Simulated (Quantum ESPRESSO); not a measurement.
# How the atoms sit in SrZrO₃

SrZrO₃ (space group P4/mbm, No. 127), a = 5.740 Å and c = 4.169 Å. The picture shows the structure after relaxing cell and atoms with PBEsol in Quantum ESPRESSO.

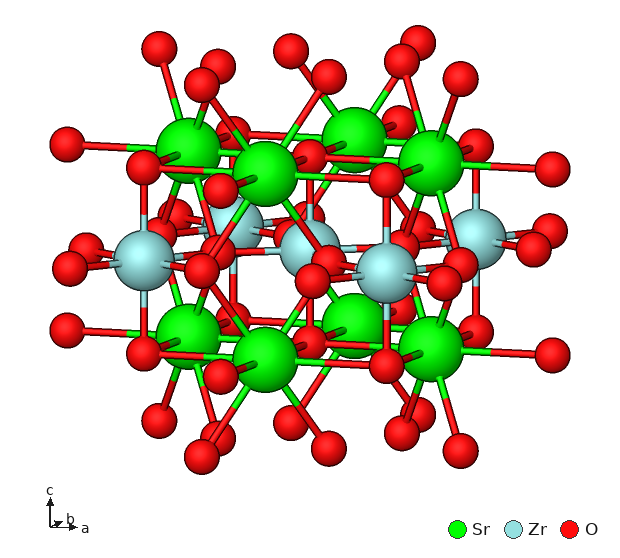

Atoms beyond the cell are drawn where they complete the neighbours of those inside.

**How many O atoms surround each Sr, and how far away?** Eight O, four at 2.60 Å and four at 2.87 Å.

**By how many O atoms is Zr surrounded, and in which shape?** Six O, at the corners of a regular octahedron, 2.08 Å away.

The run says nothing on whether this crystal structure is the stable one.

Measured cost: 6.9 min on 4 MPI ranks of Arm Neoverse V1, shared host (Quantum ESPRESSO's pw.x, cell relaxation, PBEsol, SrZrO3, 10 atoms, k-mesh 4×4×6, cutoff 45 Ry).

[This study's Quantum ESPRESSO runs used version 7.5.]
